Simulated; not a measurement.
**CH₄STe: one molecule under many settings**

How do the results and run time of CH₄STe respond when the settings are drawn wide?

Method: the settings change from run to run; program: unnamed code, Gaussian basis.

### 1 The molecule

The structure was relaxed beforehand with PBE0-D4 in a triple-zeta def2 set. Te takes a core potential in def2 sets; no spin-orbit term is included.

SMILES `SC[TeH]`, 7 atoms, charge 0, spin multiplicity 1.

Atoms are counted from 1 here; the program's logs count them from 0.

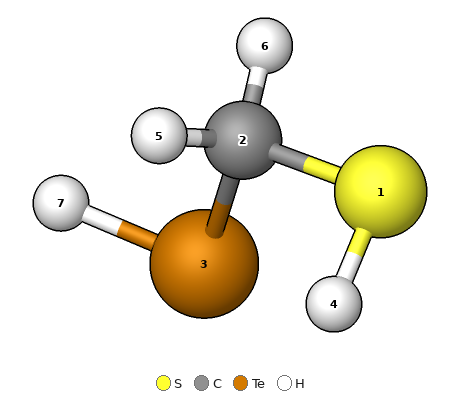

The geometry (sulfur yellow, carbon grey, tellurium orange, hydrogen white); atoms are numbered from 1 in the order of the file.

### 2 rPW86-PBE/def2-SVP

This run has a point charge of 0.50 e beside it, D3(BJ) dispersion, the search for lower states set to off.

The input, in.yaml:

```yaml
crystal:
  periodic: [false, false, false]
  atoms:
    - {symbol: S, position_ang: [-1.658822, -0.670571, 0.521170]}
    - {symbol: C, position_ang: [-0.136415, 0.266864, 0.373193]}
    - {symbol: Te, position_ang: [1.412692, -0.911013, -0.556324]}
    - {symbol: H, position_ang: [-1.878173, -0.829211, -0.794640]}
    - {symbol: H, position_ang: [-0.279581, 1.183005, -0.194218]}
    - {symbol: H, position_ang: [0.169772, 0.509849, 1.388658]}
    - {symbol: H, position_ang: [2.431728, 0.383176, -0.783438]}
basis:
  gaussian: {orbitals: def2-SVP, point_charges: [{charge: 0.50, position_ang: [6.642, -0.718, 0.538]}]}
hamiltonian: {xc: {name: rPW86-PBE}, dispersion: d3bj}
scf: {lower_state_search: off}
output: {forces: true}
```

Run with:

```
$ dft run in.yaml --threads 2 --pin off --events-out ev --progress --plain --max-ram 4352MiB
```

Log:

```text
Functional definition: rPW86-PBE
  name "rPW86-PBE"
  cite "Murray, Lee & Langreth, J. Chem. Theory Comput. 5, 2754 (2009) doi:10.1021/ct900365q"
  cite "Perdew, Burke & Ernzerhof, Phys. Rev. Lett. 77, 3865 (1996) doi:10.1103/PhysRevLett.77.3865"
  parent pbe
  exchange = rpw86_x
  correlation = pbe_c
these checks for a lower state are left out or cut short: stability, starts, cluster_reference, orbital_swaps, neighbouring_geometries, increment
915 factors; their error is unknown
mean field evaluation 1: about -19239.2286 eV, gradient 4.6e1 eV
mean field evaluation 2: about -19224.4482 eV, gradient 7.9e1 eV
mean field evaluation 4: about -19244.7594 eV, gradient 3.1e0 eV
mean field evaluation 8: about -19244.7944 eV, gradient 4.8e-2 eV
mean field evaluation 16: about -19244.7638 eV, gradient 7.2e-5 eV
mean field -19244.76380938 eV, -707.2320254251 hartree, gradient 7.4e-7 eV, S^2 0.000000; 0 other end points of the search recorded, 0 dependent functions left out
the calculation of the forces begins
reference -19244.76389485 eV, -707.2320285662 hartree; 25, 25 occupied and 53, 53 virtual orbitals, 915 factors
Total energy: -19244.93933379 eV, -707.2384758283 hartree
Atom 0 at    -1.658822    -0.670571     0.521170 Å, force    -0.471187    -0.299181     0.605854 eV/Å
Atom 1 at    -0.136415     0.266864     0.373193 Å, force    -0.218601     0.129803     0.091014 eV/Å
Atom 2 at     1.412692    -0.911013    -0.556324 Å, force     0.340587    -0.860778    -0.289478 eV/Å
Atom 3 at    -1.878173    -0.829211    -0.794640 Å, force    -0.094659    -0.030568    -0.502738 eV/Å
Atom 4 at    -0.279581     1.183005    -0.194218 Å, force    -0.012740     0.481084    -0.271521 eV/Å
Atom 5 at     0.169772     0.509849     1.388658 Å, force     0.117221     0.153088     0.475960 eV/Å
Atom 6 at     2.431728     0.383176    -0.783438 Å, force     0.354240     0.434101    -0.115985 eV/Å
Dipole moment:    -0.145588     0.220071    -0.079485 e Å
Checks for a lower state left out: stability, starts, cluster_reference, orbital_swaps, neighbouring_geometries, increment
```

It took 1.8 s on 2 threads of Arm Neoverse V2, shared host.

Largest force 0.970 eV/Å, dipole 1.32 D.

### 3 SVWN5/def2-mTZVP

Set apart from the defaults: charge +1, multiplicity 2, atoms shaken by 0.03 Å, finite nuclei, the search for lower states set to light.

The input, in.yaml:

```yaml
crystal:
  periodic: [false, false, false]
  atoms:
    - {symbol: S, position_ang: [-1.625402, -0.683178, 0.551112]}
    - {symbol: C, position_ang: [-0.159995, 0.235396, 0.361797]}
    - {symbol: Te, position_ang: [1.437769, -0.888105, -0.552645]}
    - {symbol: H, position_ang: [-1.865464, -0.813066, -0.848200]}
    - {symbol: H, position_ang: [-0.259045, 1.186573, -0.158212]}
    - {symbol: H, position_ang: [0.151725, 0.528735, 1.377114]}
    - {symbol: H, position_ang: [2.456594, 0.344740, -0.776115]}
basis:
  gaussian: {orbitals: def2-mTZVP, nuclear_model: gaussian}
total_charge: 1
magnetization: {spin_polarized: true, initial_magnetization: 1}
hamiltonian: {xc: {name: SVWN5}}
scf: {lower_state_search: light}
output: {forces: true}
```

The command is unchanged.

Log:

```text
Functional definition: SVWN5
  name "SVWN5"
  cite "Dirac, Proc. Camb. Phil. Soc. 26, 376 (1930) doi:10.1017/S0305004100016108"
  cite "Slater, Phys. Rev. 81, 385 (1951) doi:10.1103/PhysRev.81.385"
  cite "Vosko, Wilk & Nusair, Can. J. Phys. 58, 1200 (1980) doi:10.1139/p80-159"
  exchange = slater_x
  correlation = vwn5_c
946 factors; their error is unknown
mean field evaluation 1: about -19145.4723 eV, gradient 6.1e1 eV
mean field evaluation 2: about -19030.2836 eV, gradient 1.2e2 eV
mean field evaluation 4: about -19157.0008 eV, gradient 3.0e1 eV
mean field evaluation 8: about -19163.8774 eV, gradient 6.7e0 eV
mean field evaluation 16: about -19164.2142 eV, gradient 1.6e-3 eV
mean field -19164.21419094 eV, -704.2718815460 hartree, gradient 2.7e-5 eV, S^2 0.750962; 1 other end points of the search recorded, 0 dependent functions left out
the calculation of the forces begins
reference -19164.21422656 eV, -704.2718828550 hartree; 25, 24 occupied and 64, 65 virtual orbitals, 946 factors
Total energy: -19164.21422656 eV, -704.2718828550 hartree
Atom 0 at    -1.625402    -0.683178     0.551112 Å, force    -0.838721    -0.380665    -1.546374 eV/Å
Atom 1 at    -0.159995     0.235396     0.361797 Å, force     0.822644     0.142419     1.067429 eV/Å
Atom 2 at     1.437769    -0.888105    -0.552645 Å, force    -0.718117    -1.138938     0.225072 eV/Å
Atom 3 at    -1.865464    -0.813066    -0.848200 Å, force    -0.034906    -0.000375     1.103153 eV/Å
Atom 4 at    -0.259045     1.186573    -0.158212 Å, force    -0.112372     0.334692    -0.609816 eV/Å
Atom 5 at     0.151725     0.528735     1.377114 Å, force     0.224663    -0.091262     0.042879 eV/Å
Atom 6 at     2.456594     0.344740    -0.776115 Å, force     0.656809     1.134129    -0.282343 eV/Å
Dipole moment:    -0.130518     0.338280    -0.047208 e Å
```

It took 2.1 s on 2 threads of Arm Neoverse V2, shared host.

Largest force 1.800 eV/Å, ⟨S²⟩ 0.751.

### 4 BLYP/def2-TZVPP

Options: atoms shaken by 0.15 Å, density fitting with def2-universal-jkfit.

The input, in.yaml:

```yaml
crystal:
  periodic: [false, false, false]
  atoms:
    - {symbol: S, position_ang: [-1.844801, -0.606767, 0.393168]}
    - {symbol: C, position_ang: [-0.039443, 0.257816, 0.264127]}
    - {symbol: Te, position_ang: [1.339792, -0.957648, -0.798066]}
    - {symbol: H, position_ang: [-1.967632, -1.010501, -0.987063]}
    - {symbol: H, position_ang: [-0.193504, 1.432040, -0.131127]}
    - {symbol: H, position_ang: [0.343250, 0.732982, 1.428337]}
    - {symbol: H, position_ang: [2.575708, 0.441449, -0.945093]}
basis:
  gaussian: {orbitals: def2-TZVPP, fitting: {mean_field: def2-universal-jkfit}}
hamiltonian: {xc: {name: BLYP}}
output: {forces: true}
```

Same command.

Log:

```text
Functional definition: BLYP
  name "BLYP"
  cite "Becke, Phys. Rev. A 38, 3098 (1988) doi:10.1103/PhysRevA.38.3098"
  cite "Lee, Yang & Parr, Phys. Rev. B 37, 785 (1988) doi:10.1103/PhysRevB.37.785"
  parameter beta = 0.0042
  parameter a = 0.04918
  parameter b = 0.132
  parameter c = 0.2533
  parameter d = 0.349
  exchange = b88_x(beta = beta)
  correlation = lyp_c(a = a, b = b, c = c, d = d)
493 factors; integrals over basis functions are off by at most 1.3e0 eV
mean field evaluation 1: about -19221.3331 eV, gradient 5.1e1 eV
mean field evaluation 2: about -19195.7937 eV, gradient 9.9e1 eV
mean field evaluation 4: about -19227.5334 eV, gradient 7.5e0 eV
mean field evaluation 8: about -19227.6566 eV, gradient 1.2e-1 eV
mean field evaluation 16: about -19227.6564 eV, gradient 4.7e-5 eV
mean field -19227.65640627 eV, -706.6033399566 hartree, gradient 4.7e-5 eV, S^2 0.000000; 0 other end points of the search recorded, 0 dependent functions left out
the calculation of the forces begins
reference -19227.65674717 eV, -706.6033524845 hartree; 25, 25 occupied and 154, 154 virtual orbitals, 493 factors
Total energy: -19227.65674717 eV, -706.6033524845 hartree
Atom 0 at    -1.844801    -0.606767     0.393168 Å, force     1.572177     0.271780    -1.279055 eV/Å
Atom 1 at    -0.039443     0.257816     0.264127 Å, force    -1.294741     4.745953     2.560134 eV/Å
Atom 2 at     1.339792    -0.957648    -0.798066 Å, force     1.514095     1.232356    -0.261737 eV/Å
Atom 3 at    -1.967632    -1.010501    -0.987063 Å, force     0.326466     0.625970     1.547159 eV/Å
Atom 4 at    -0.193504     1.432040    -0.131127 Å, force     0.220429    -3.152977     0.038090 eV/Å
Atom 5 at     0.343250     0.732982     1.428337 Å, force    -1.158676    -2.296381    -2.700601 eV/Å
Atom 6 at     2.575708     0.441449    -0.945093 Å, force    -1.179750    -1.426701     0.096011 eV/Å
Dipole moment:     0.095925     0.105771    -0.101483 e Å
```

It took 1.7 s on 2 threads of Arm Neoverse V2, shared host.

Largest force 5.546 eV/Å, dipole 0.84 D.

### 5 B2PLYP/def2-mTZVPP

Options: unrestricted orbitals, density fitting with def2-universal-jkfit, relativity set to none.

The input, in.yaml:

```yaml
crystal:
  periodic: [false, false, false]
  atoms:
    - {symbol: S, position_ang: [-1.658822, -0.670571, 0.521170]}
    - {symbol: C, position_ang: [-0.136415, 0.266864, 0.373193]}
    - {symbol: Te, position_ang: [1.412692, -0.911013, -0.556324]}
    - {symbol: H, position_ang: [-1.878173, -0.829211, -0.794640]}
    - {symbol: H, position_ang: [-0.279581, 1.183005, -0.194218]}
    - {symbol: H, position_ang: [0.169772, 0.509849, 1.388658]}
    - {symbol: H, position_ang: [2.431728, 0.383176, -0.783438]}
basis:
  gaussian: {orbitals: def2-mTZVPP, fitting: {mean_field: def2-universal-jkfit}}
magnetization: {spin_polarized: true, initial_magnetization: 0}
hamiltonian: {xc: {name: B2PLYP}, pseudopotentials: {relativity: none}}
output: {forces: true}
```

Same command.

Log:

```text
Functional definition: B2PLYP
  name "B2PLYP"
  cite "Grimme, J. Chem. Phys. 124, 034108 (2006) doi:10.1063/1.2148954"
  cite "Becke, Phys. Rev. A 38, 3098 (1988) doi:10.1103/PhysRevA.38.3098"
  cite "Lee, Yang & Parr, Phys. Rev. B 37, 785 (1988) doi:10.1103/PhysRevB.37.785"
  parameter a = 0.53
  parameter c = 0.27
  exchange = (1 - a)*b88_x + a*exact_x
  correlation = (1 - c)*lyp_c + c*(mp2_os + mp2_ss)
493 factors; integrals over basis functions are off by at most 5.0e-1 eV
mean field evaluation 1: about -19213.0160 eV, gradient 1.6e1 eV
mean field evaluation 2: about -19213.0159 eV, gradient 1.6e1 eV
mean field evaluation 4: about -19214.3394 eV, gradient 2.1e0 eV
mean field evaluation 8: about -19214.3634 eV, gradient 2.2e-2 eV
mean field evaluation 16: about -19214.3634 eV, gradient 2.1e-6 eV
mean field -19214.36344567 eV, -706.1148326651 hartree, gradient 2.1e-6 eV, S^2 0.000000; 0 other end points of the search recorded, 0 dependent functions left out
10 core orbitals not correlated: weight in the atoms' cores, before any rotation towards them, 1.000 or more for the frozen orbitals, at most 0.000 for the correlated occupied ones
reference -19214.36359084 eV, -706.1148380001 hartree; 15, 15 occupied and 77, 77 virtual orbitals, 493 factors
second order -15.65944133 eV of doubles, -0.00000000 eV of singles
the calculation of the forces begins
Total energy: -19218.59164000 eV, -706.2702159408 hartree
Atom 0 at    -1.658822    -0.670571     0.521170 Å, force    -0.511091    -0.267561     0.037881 eV/Å
Atom 1 at    -0.136415     0.266864     0.373193 Å, force     0.287479     0.509443     0.144598 eV/Å
Atom 2 at     1.412692    -0.911013    -0.556324 Å, force     0.342838    -0.149214    -0.172076 eV/Å
Atom 3 at    -1.878173    -0.829211    -0.794640 Å, force    -0.033179    -0.004815     0.003301 eV/Å
Atom 4 at    -0.279581     1.183005    -0.194218 Å, force    -0.012955    -0.057092     0.058628 eV/Å
Atom 5 at     0.169772     0.509849     1.388658 Å, force    -0.040811     0.012215    -0.075963 eV/Å
Atom 6 at     2.431728     0.383176    -0.783438 Å, force    -0.032281    -0.042975     0.003632 eV/Å
Dipole moment:     0.035481     0.237160    -0.084281 e Å
```

It took 6.5 s on 2 threads of Arm Neoverse V2, shared host.

Largest force 0.603 eV/Å, dipole 1.22 D, ⟨S²⟩ 0.000.

### 6 PBE/def2-TZVPP

Options: D3(BJ) with three-body dispersion, the search for lower states set to off.

in.yaml: that of step 5 with these lines changed.

```diff
@@ -11,5 +11,5 @@
 basis:
-  gaussian: {orbitals: def2-mTZVPP, fitting: {mean_field: def2-universal-jkfit}}
-magnetization: {spin_polarized: true, initial_magnetization: 0}
-hamiltonian: {xc: {name: B2PLYP}, pseudopotentials: {relativity: none}}
+  gaussian: {orbitals: def2-TZVPP}
+hamiltonian: {xc: {name: PBE}, dispersion: d3bjatm}
+scf: {lower_state_search: off}
 output: {forces: true}
```

The command is unchanged.

Log:

```text
Functional definition: PBE
  name "PBE"
  cite "Perdew, Burke & Ernzerhof, Phys. Rev. Lett. 77, 3865 (1996) doi:10.1103/PhysRevLett.77.3865"
  parent pbe
  parameter kappa = 0.804
  parameter beta = 0.06672455060314922
  exchange = pbe_x(kappa = kappa, mu = beta*pi^2/3)
  correlation = pbe_c(beta = beta)
these checks for a lower state are left out or cut short: stability, starts, cluster_reference, orbital_swaps, neighbouring_geometries, increment
1086 factors; their error is unknown
mean field evaluation 1: about -19217.5284 eV, gradient 5.6e1 eV
mean field evaluation 2: about -19194.6984 eV, gradient 1.0e2 eV
mean field evaluation 4: about -19225.0386 eV, gradient 6.8e0 eV
mean field evaluation 8: about -19225.1151 eV, gradient 1.8e-1 eV
mean field evaluation 16: about -19224.9793 eV, gradient 3.8e-4 eV
mean field -19224.97928353 eV, -706.5049575108 hartree, gradient 5.9e-6 eV, S^2 0.000000; 0 other end points of the search recorded, 0 dependent functions left out
the calculation of the forces begins
reference -19224.97931985 eV, -706.5049588455 hartree; 25, 25 occupied and 154, 154 virtual orbitals, 1086 factors
Total energy: -19225.15204713 eV, -706.5113064560 hartree
Atom 0 at    -1.658822    -0.670571     0.521170 Å, force    -0.204450    -0.114725     0.315855 eV/Å
Atom 1 at    -0.136415     0.266864     0.373193 Å, force    -0.067736     0.091583     0.019045 eV/Å
Atom 2 at     1.412692    -0.911013    -0.556324 Å, force     0.096798    -0.393717    -0.118077 eV/Å
Atom 3 at    -1.878173    -0.829211    -0.794640 Å, force    -0.034352    -0.027379    -0.269857 eV/Å
Atom 4 at    -0.279581     1.183005    -0.194218 Å, force    -0.011864     0.187527    -0.111786 eV/Å
Atom 5 at     0.169772     0.509849     1.388658 Å, force     0.052303     0.047761     0.204081 eV/Å
Atom 6 at     2.431728     0.383176    -0.783438 Å, force     0.169300     0.208950    -0.039261 eV/Å
Dipole moment:     0.009713     0.227112    -0.066005 e Å
Checks for a lower state left out: stability, starts, cluster_reference, orbital_swaps, neighbouring_geometries, increment
```

Wall time 1.7 s (2 threads of Arm Neoverse V2, shared host).

Largest force 0.422 eV/Å, dipole 1.14 D.

(Continued in part 2 of 2.)
